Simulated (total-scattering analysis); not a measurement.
# Cooling Cu₈₃Pt₁₇: from the melt to an amorphous solid

Shown are three simulated samples of Cu₈₃Pt₁₇ that differ in temperature. The method: classical molecular dynamics, EAM universal-3 functions (Foiles, Baskes and Daw, Phys. Rev. B 33, 7983 (1986)). Each curve is an average over some 8 ps. The melt was made from a random start and cooled at 100 K/ps.

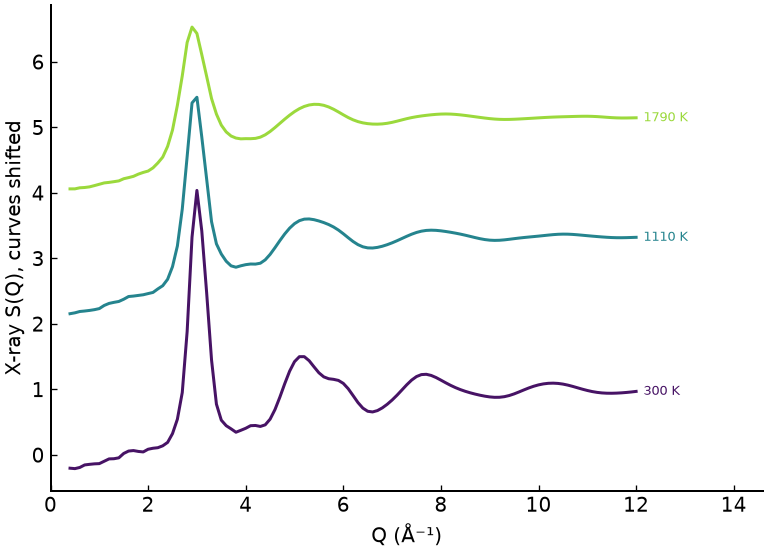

| temperature (K) | density (g/cm³) | highest peak of S(Q) (Å⁻¹) | S there |
| --- | --- | --- | --- |
| 300 | 11.27 | 3.00 | 4.04 |
| 1110 | 10.73 | 2.96 | 3.21 |
| 1790 | 10.15 | 2.93 | 2.39 |

On cooling from 1790 to 300 K the highest peak of S(Q) grows from 2.39 to 4.04: the colder the sample, the sharper its local order. The hottest sample is 10.0 % less dense than the coldest. At 300 K the atoms hardly diffuse any more, yet the curve still looks like a liquid's: broad waves and no sharp lines. That is what marks an amorphous solid. So fast a quench leaves no time for crystals; at ordinary rates they may well form. S(Q) may fall below zero in this (Faber–Ziman) form, because a smooth part from the difference between the atoms, ⟨f²⟩ − ⟨f⟩², is taken off first.

Cost of the run (LAMMPS, dynamics of 36882 steps in all, Cu62Pt13, 600 atoms): 21 s of wall time on 1 thread of Intel Xeon 6975P-C (Granite Rapids), shared host.
